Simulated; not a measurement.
**Run report: Sn2CO2, geometry relaxation (part 1 of 2)**

System: Sn2CO2 (slab, 5 atoms in the cell).
Method: DFT PBE+D3(BJ), scalar-relativistic, plane waves, PAW, PAW set soft_1, spin-polarised.

The structure derives from a Materials Project entry. The input holds or restrains some coordinates. Forces given for the steps count only the free coordinates. Figures and captions count atoms from 1; the log counts them from 0 in places.

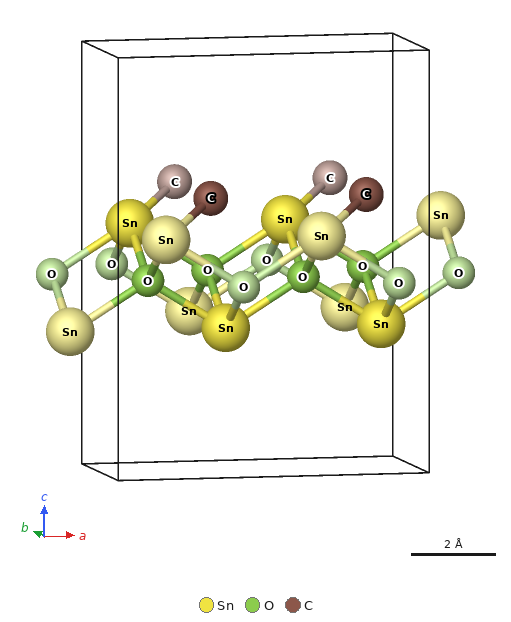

Figure 1. The input geometry (ball-and-stick view of the 2 × 1 repeat of the cell, with the vacuum cut short, seen slightly off an axis; neighbours outside the cell are drawn fainter). An atom can appear more than once, as a periodic image.

### Input file
```yaml
crystal:
  lattice:
    - [3.8201629938, 0.0, 0.0]
    - [0.0, 3.8201629938, 0.0]
    - [0.0, 0.0, 17.8630415395]
  atoms:
    - { symbol: Sn, position: [0.75, 0.25, 0.2239260314] }
    - { symbol: O, position: [0.25, 0.25, 0.2900693456] }
    - { symbol: O, position: [0.75, 0.75, 0.2900693456] }
    - { symbol: Sn, position: [0.25, 0.75, 0.3562126598] }
    - { symbol: C, position: [0.625, 1.125, 0.4017511401], spin: 2.0 }
basis:
  ecutwfc: 420
kpoints:
  mp_grid: { grid: [7, 7, 1] }
hamiltonian:
  xc: pbe
  pseudopotentials: { kind: paw, paw: { folder: soft_1 } }
  dispersion: d3bj
scf:
  occupations: { method: gaussian, width: 0.05 }
output:
  forces: true
  eigenvalues: true
  populations: true
magnetization:
  spin_polarized: true
relax:
  adjacent_minimum: "off"
  f_tol: 0.025
  max_steps: 16
  constraints: [{ sites: [0, 1, 2, 3] }, { sites: [4], fix: xy }]
efield:
  axis: 3
  dipole_correction: true
  ramp_width: 0.04
```

Run as:
```bash
dft run input.yaml --threads 1 --pin off --max-ram 3072MiB --backend cpu --events-out ev --progress --plain --runs-dir out
```

### The program's output
```
Engine: dft, aarch64-unknown-linux-gnu
Pseudopotentials: kind: paw
Pseudopotential: Sn, paw, valence charge 14, recommended cutoff 420 eV (normal), [file]
Pseudopotential: O, paw, valence charge 6, recommended cutoff 420 eV (normal), [file]
Pseudopotential: C, paw, valence charge 4, recommended cutoff 420 eV (normal), [file]
Functional definition: PBE
  parameter kappa = 0.804
  parameter beta = 0.06672455060314922
  exchange = pbe_x(kappa = kappa, mu = beta*pi^2/3)
  correlation = pbe_c(beta = beta)
Crystal: 5 atoms, lattice volume = 260.687 Å³
Basis set: ecut = 420 eV, 5099 PW (Γ), exchange–correlation on 54×54×240 points (8 copies of the dense FFT grid, shifted against one another)
Bands: 28, of which v1, the nominal top of the filled ones, is band 22 counted from 1 (21 counted from 0)
Symmetry: 2 space group operations
k-points: 16 of 49 (time reversal used)
Non-local potential: Sn, projectors of the file, l = 0: 2, l = 1: 2, l = 2: 2, l = 3: 1
Non-local potential: O, projectors of the file, l = 0: 2, l = 1: 2, l = 2: 1
Non-local potential: C, projectors of the file, l = 0: 2, l = 1: 2, l = 2: 1
PAW form: soft (Blöchl's): semilocal exchange-correlation on the pseudo side does not see the compensation charge
PAW one-centre angular grid: Sn, 590 points (default); XC on 64 Gauss nodes
PAW one-centre angular grid: O, 110 points (default); XC on 64 Gauss nodes
PAW one-centre angular grid: C, 110 points (default); XC on 64 Gauss nodes
Initial density: superposition of atomic densities (neutral atoms: chi_scale 0, normalization atom)
Starting moments: Σ|m| = 2 μB on 1 of 5 sites
Initial wavefunctions: pseudopotential atomic-orbital guess
Functional: x = pbe(κ = 0.804, μ = 0.2195149727645171), c = pbe(β = 0.06672455060314922)
SCF iter   1: F=—  HF=-13432.623689 eV  |F-HF|=—  |Δ(HF+E_count)|=         —  Δρ=3.78e-2 (↑3.78e-2 ↓3.44e-2)  dr2=1.62e1  dr2_m=6.59e-2  M=1.999 μB ∫|m|=2.184 μB  β_m=1.00  ethr=3.10e-3  p=-0.000 e·Å  D=-3.32e-6 V/Å  ΔV_dip=0.00 eV  dr2_dipole=7.48e-2  V_vac-E_F(+/−)=6.99/6.99 eV  ⟨swp⟩=7.7  Hψ=4744  notcnv=0
efield: sawtooth ramp at fractional position 0.7928 (placed from the atoms, in the widest stretch of the axis that holds none; the zero of the levels goes with the place), width 0.0400; the density the first Hamiltonian is built on has a dipole p = -0.000 e·Å; the dipole correction subtracts the counter field D = -3.32e-6 V/Å, which shifts the + side's vacuum level by +0.00 eV against the − side's; the planar-averaged density in the ramp window peaks in size at 1.8e-6 e/Å³
preconditioner: auto → Resta (q_TF=auto, 2.028 Å⁻¹)  ε∞=1.8  [insulator: Δε(μ)=0.174 eV  Ē_g=17.001 eV  σ=0.050 eV  W_gap=0.99  n_scr=38 (ndim 8)  ℏωp=15.3 eV  f_vac=0.623  D(μ)=0.05/eV (n_scr^D=0)  ε∞_Penn≈1.8  vacuum switching on, ρ_ref=2.1e-2 e/Å³]
spin=Collinear: Resta preconditioning applied to the charge; magnetization (m = ρ↑ − ρ↓) channel mixes plain (no charge-response kernel on spin).
SCF iter   2: F=—  HF=-13428.877868 eV  |F-HF|=—  |Δ(HF+E_count)|=    3.75e0  Δρ=1.01e-2 (↑1.00e-2 ↓1.01e-2)  dr2=1.06e0  dr2_m=9.09e-3  M=1.974 μB ∫|m|=2.117 μB  β_m=1.00  ethr=3.10e-3  p=-0.092 e·Å  D=-6.37e-2 V/Å  ΔV_dip=1.14 eV  dr2_dipole=9.32e-3  V_vac-E_F(+/−)=6.06/4.92 eV  ⟨swp⟩=4.3  Hψ=2507  notcnv=0  defer=57  κ⁻¹=1.0e0(r=1)
preconditioner: auto → LDOS  [metal: Δε(μ)=0.037 eV  Ē_g=16.707 eV  σ=0.050 eV  W_gap=0.40  n_scr=38 (ndim 8)  ℏωp=15.3 eV  f_vac=0.629  D(μ)=0.92/eV (n_scr^D=4)]
spin=Collinear: LDOS preconditioning applied to the charge; magnetization (m = ρ↑ − ρ↓) channel mixes plain (no charge-response kernel on spin).
SCF iter   3: F=—  HF=-13428.729582 eV  |F-HF|=—  |Δ(HF+E_count)|=   1.48e-1  Δρ=7.08e-3 (↑7.08e-3 ↓7.02e-3)  dr2=3.85e-1  dr2_m=1.41e-3  M=1.919 μB ∫|m|=2.044 μB  β_m=1.00  ethr=2.41e-3  p=-0.095 e·Å  D=-6.57e-2 V/Å  ΔV_dip=1.17 eV  dr2_dipole=6.56e-3  V_vac-E_F(+/−)=5.83/4.66 eV  ⟨swp⟩=2.0  Hψ=1278  notcnv=0  defer=58  κ⁻¹=1.0e-2(r=2)
SCF iter   4: F=—  HF=-13428.681009 eV  |F-HF|=—  |Δ(HF+E_count)|=   4.86e-2  Δρ=2.16e-3 (↑2.16e-3 ↓1.75e-3)  dr2=3.07e-2  dr2_m=6.25e-4  M=1.900 μB ∫|m|=2.008 μB  β_m=1.00  ethr=8.75e-4  p=-0.093 e·Å  D=-6.44e-2 V/Å  ΔV_dip=1.15 eV  dr2_dipole=3.00e-3  V_vac-E_F(+/−)=5.64/4.49 eV  ⟨swp⟩=2.5  Hψ=1402  notcnv=0  defer=59  κ⁻¹=2.0e-4(r=3)
SCF iter   5: F=—  HF=-13428.683767 eV  |F-HF|=—  |Δ(HF+E_count)|=   2.76e-3  Δρ=7.75e-4 (↑7.75e-4 ↓5.92e-4)  dr2=5.68e-3  dr2_m=1.18e-4  M=1.883 μB ∫|m|=1.987 μB  β_m=0.30  ethr=6.97e-5  p=-0.105 e·Å  D=-7.29e-2 V/Å  ΔV_dip=1.30 eV  dr2_dipole=9.10e-6  V_vac-E_F(+/−)=5.58/4.27 eV  ⟨swp⟩=2.4  Hψ=1643  notcnv=0  defer=58  κ⁻¹=9.4e-5(r=4)
SCF iter   6: F=—  HF=-13428.683443 eV  |F-HF|=—  |Δ(HF+E_count)|=   3.24e-4  Δρ=6.07e-4 (↑6.07e-4 ↓4.64e-4)  dr2=2.13e-3  dr2_m=8.10e-5  M=1.880 μB ∫|m|=1.983 μB  β_m=1.20  ethr=1.29e-5  p=-0.102 e·Å  D=-7.11e-2 V/Å  ΔV_dip=1.27 eV  dr2_dipole=6.35e-5  V_vac-E_F(+/−)=5.58/4.31 eV  ⟨swp⟩=1.6  Hψ=977  notcnv=0  defer=58
Mixer restart at iter 6: flushing history
spin-set hold released at iteration 6 (site moments contracting): the magnetisation degrees of freedom join the quasi-Newton model from the next iteration; the mixer history was flushed
SCF iter   7: F=—  HF=-13428.683740 eV  |F-HF|=—  |Δ(HF+E_count)|=   2.97e-4  Δρ=3.98e-4 (↑3.51e-4 ↓3.98e-4)  dr2=1.42e-3  dr2_m=9.79e-6  M=1.877 μB ∫|m|=1.978 μB  β_m=0.53  ethr=4.85e-6  p=-0.102 e·Å  D=-7.06e-2 V/Å  ΔV_dip=1.26 eV  dr2_dipole=6.95e-5  V_vac-E_F(+/−)=5.59/4.33 eV  ⟨swp⟩=2.0  Hψ=971  notcnv=0  defer=58
density mixer auto → msr1: a metal under ldos (density of states about μ 0.58 of a free-electron gas's, 38 screened modes)
SCF iter   8: F=—  HF=-13428.683847 eV  |F-HF|=—  |Δ(HF+E_count)|=   1.07e-4  Δρ=2.96e-4 (↑1.26e-4 ↓2.96e-4)  dr2=3.76e-4  dr2_m=7.95e-5  M=1.866 μB ∫|m|=1.965 μB  β_m=0.77  ethr=3.22e-6  p=-0.101 e·Å  D=-6.99e-2 V/Å  ΔV_dip=1.25 eV  dr2_dipole=3.76e-5  V_vac-E_F(+/−)=5.58/4.33 eV  ⟨swp⟩=2.0  Hψ=1150  notcnv=0  defer=58
SCF iter   9: F=—  HF=-13428.684215 eV  |F-HF|=—  |Δ(HF+E_count)|=   3.69e-4  Δρ=1.00e-4 (↑1.00e-4 ↓8.74e-5)  dr2=3.08e-5  dr2_m=1.60e-5  M=1.855 μB ∫|m|=1.955 μB  β_m=0.78  ethr=8.54e-7  p=-0.100 e·Å  D=-6.97e-2 V/Å  ΔV_dip=1.24 eV  dr2_dipole=5.61e-6  V_vac-E_F(+/−)=5.56/4.32 eV  ⟨swp⟩=2.0  Hψ=1169  notcnv=0  defer=58
SCF iter  10: F=—  HF=-13428.684242 eV  |F-HF|=—  |Δ(HF+E_count)|=   2.65e-5  Δρ=9.21e-5 (↑9.21e-5 ↓5.64e-5)  dr2=1.79e-5  dr2_m=9.96e-6  M=1.850 μB ∫|m|=1.949 μB  β_m=0.89  ethr=3.55e-8  p=-0.101 e·Å  D=-7.00e-2 V/Å  ΔV_dip=1.25 eV  dr2_dipole=1.64e-7  V_vac-E_F(+/−)=5.56/4.31 eV  ⟨swp⟩=14.0  Hψ=5286  notcnv=0
SCF iter  11: F=—  HF=-13428.684248 eV  |F-HF|=—  |Δ(HF+E_count)|=   5.87e-6  Δρ=6.71e-5 (↑6.71e-5 ↓3.28e-5)  dr2=1.62e-5  dr2_m=3.40e-6  M=1.846 μB ∫|m|=1.946 μB  β_m=0.95  ethr=3.55e-8  p=-0.101 e·Å  D=-6.99e-2 V/Å  ΔV_dip=1.25 eV  dr2_dipole=4.32e-7  V_vac-E_F(+/−)=5.56/4.31 eV  ⟨swp⟩=7.8  Hψ=3835  notcnv=0
SCF iter  12: F=—  HF=-13428.684251 eV  |F-HF|=—  |Δ(HF+E_count)|=   3.18e-6  Δρ=3.22e-5 (↑3.22e-5 ↓2.02e-5)  dr2=5.90e-6  dr2_m=4.43e-7  M=1.845 μB ∫|m|=1.944 μB  β_m=0.84  ethr=3.55e-8  p=-0.101 e·Å  D=-7.00e-2 V/Å  ΔV_dip=1.25 eV  dr2_dipole=2.95e-7  V_vac-E_F(+/−)=5.56/4.31 eV  ⟨swp⟩=7.1  Hψ=3632  notcnv=0
SCF iter  13: F=-13428.684252 eV  HF=-13428.684252 eV  |F-HF|=1.11e-7  |Δ(HF+E_count)|=   1.15e-6  Δρ=7.47e-6 (↑7.47e-6 ↓4.33e-6)  dr2=2.92e-7  dr2_m=2.17e-8  M=1.845 μB ∫|m|=1.944 μB  ethr=1.34e-8  p=-0.101 e·Å  D=-6.99e-2 V/Å  ΔV_dip=1.25 eV  dr2_dipole=2.19e-8  V_vac-E_F(+/−)=5.56/4.31 eV  ⟨swp⟩=7.3  Hψ=3554  notcnv=0
SCF 1 converged in 13 iterations: F = -13428.684252 eV  dr2 = 2.92e-7
  greatest PAW one-centre occupation: 0.994 electrons in one spin orbital (limit 2), on the Sn atom at site 0 (counted from 0), in its partial waves of l = 2
relax step   1: F+E_penalty+E_count = -13428.68425222 eV  Δ(F+E_penalty+E_count) = +0.000e0 eV  max|allowed force component| = 1.346e0 eV/Å  Δτ_max = 0.0000 Å  (13 SCF iters, dr2 threshold 1.56e-5 eV, accepted)
Initial density: handed on by an earlier stage of this run
Starting moments: Σ|m| = 2 μB on 1 of 5 sites; this step starts from the density that it was given
Initial wavefunctions: those handed on with the density
iter 1 solved again at ethr=8.49e-5 eV; its pass at ethr=3.10e-3 eV (dr2=3.74e-2 eV) is discarded
SCF iter   1: F=—  HF=-13428.854411 eV  |F-HF|=—  |Δ(HF+E_count)|=         —  Δρ=3.55e-3 (↑3.55e-3 ↓2.85e-3)  dr2=3.53e-2  dr2_m=1.80e-2  M=1.917 μB ∫|m|=2.029 μB  β_m=1.20  ethr=8.49e-5  p=-0.101 e·Å  D=-6.99e-2 V/Å  ΔV_dip=1.25 eV  dr2_dipole=2.67e-5  V_vac-E_F(+/−)=5.59/4.35 eV  ⟨swp⟩=1.8  Hψ=3459  notcnv=0  defer=55
efield: sawtooth ramp at fractional position 0.7928 (handed on by an earlier solve), width 0.0400; the density the first Hamiltonian is built on has a dipole p = -0.101 e·Å; the dipole correction subtracts the counter field D = -6.99e-2 V/Å, which shifts the + side's vacuum level by +1.25 eV against the − side's; the planar-averaged density in the ramp window peaks in size at 2.3e-6 e/Å³
preconditioner: auto → Resta (q_TF=auto, 2.028 Å⁻¹)  ε∞=1.8  [insulator: Δε(μ)=0.079 eV  Ē_g=16.757 eV  σ=0.050 eV  W_gap=0.64  n_scr=38 (ndim 8)  ℏωp=15.3 eV  f_vac=0.632  D(μ)=1.59/eV (n_scr^D=4)  ε∞_Penn≈1.8  vacuum switching on, ρ_ref=2.0e-2 e/Å³]
spin=Collinear: Resta preconditioning applied to the charge; magnetization (m = ρ↑ − ρ↓) channel mixes plain (no charge-response kernel on spin).
SCF iter   2: F=—  HF=-13428.884878 eV  |F-HF|=—  |Δ(HF+E_count)|=   3.05e-2  Δρ=1.44e-3 (↑1.44e-3 ↓1.28e-3)  dr2=1.54e-2  dr2_m=8.51e-4  M=1.950 μB ∫|m|=2.069 μB  β_m=1.20  ethr=8.03e-5  p=-0.100 e·Å  D=-6.94e-2 V/Å  ΔV_dip=1.24 eV  dr2_dipole=1.43e-3  V_vac-E_F(+/−)=5.77/4.53 eV  ⟨swp⟩=2.1  Hψ=1301  notcnv=0  defer=55  κ⁻¹=1.0e0(r=1)
density mixer auto → broyden: gapped, with many states about μ (density of states about μ 0.58 of a free-electron gas's, 38 screened modes)
SCF iter   3: F=—  HF=-13428.883801 eV  |F-HF|=—  |Δ(HF+E_count)|=   1.08e-3  Δρ=9.05e-4 (↑8.71e-4 ↓9.05e-4)  dr2=5.79e-3  dr2_m=2.67e-5  M=1.957 μB ∫|m|=2.076 μB  β_m=1.20  ethr=3.49e-5  p=-0.111 e·Å  D=-7.68e-2 V/Å  ΔV_dip=1.37 eV  dr2_dipole=7.43e-6  V_vac-E_F(+/−)=5.84/4.47 eV  ⟨swp⟩=2.0  Hψ=1180  notcnv=0  defer=55  κ⁻¹=1.3e-1(r=2)
SCF iter   4: F=—  HF=-13428.883592 eV  |F-HF|=—  |Δ(HF+E_count)|=   2.09e-4  Δρ=4.98e-4 (↑4.24e-4 ↓4.98e-4)  dr2=1.00e-3  dr2_m=2.03e-5  M=1.961 μB ∫|m|=2.081 μB  β_m=1.20  ethr=1.32e-5  p=-0.114 e·Å  D=-7.91e-2 V/Å  ΔV_dip=1.41 eV  dr2_dipole=3.88e-6  V_vac-E_F(+/−)=5.90/4.49 eV  ⟨swp⟩=2.0  Hψ=1087  notcnv=0  defer=55  κ⁻¹=3.0e-2(r=3)
SCF iter   5: F=—  HF=-13428.883952 eV  |F-HF|=—  |Δ(HF+E_count)|=   3.60e-4  Δρ=2.10e-4 (↑1.83e-4 ↓2.10e-4)  dr2=1.70e-4  dr2_m=1.02e-5  M=1.955 μB ∫|m|=2.075 μB  β_m=1.20  ethr=2.28e-6  p=-0.115 e·Å  D=-8.02e-2 V/Å  ΔV_dip=1.43 eV  dr2_dipole=1.36e-6  V_vac-E_F(+/−)=5.91/4.48 eV  ⟨swp⟩=2.0  Hψ=1158  notcnv=0  defer=55  κ⁻¹=2.9e-3(r=4)
SCF iter   6: F=-13428.884028 eV  HF=-13428.884018 eV  |F-HF|=1.01e-5  |Δ(HF+E_count)|=   6.60e-5  Δρ=9.03e-5 (↑9.03e-5 ↓7.72e-5)  dr2=3.43e-5  dr2_m=5.15e-7  M=1.951 μB ∫|m|=2.071 μB  ethr=2.27e-7  p=-0.115 e·Å  D=-7.99e-2 V/Å  ΔV_dip=1.43 eV  dr2_dipole=3.84e-7  V_vac-E_F(+/−)=5.91/4.48 eV  ⟨swp⟩=10.8  Hψ=4434  notcnv=0
SCF 2 converged in 6 iterations: F = -13428.884028 eV  dr2 = 3.43e-5
relax step   2: F+E_penalty+E_count = -13428.88402817 eV  Δ(F+E_penalty+E_count) = -1.998e-1 eV  max|allowed force component| = 6.793e-1 eV/Å  Δτ_max = 0.1950 Å  (6 SCF iters, dr2 threshold 1.00e-4 eV, accepted)
```

Time and hardware: the PBE+D3(BJ) relaxation behind this (5 atoms in its input) took 1.8 min of wall time on one thread of Arm Neoverse V1, with a peak memory of 0.52 GiB. The host was shared, so the time is rough. The program was a development build.
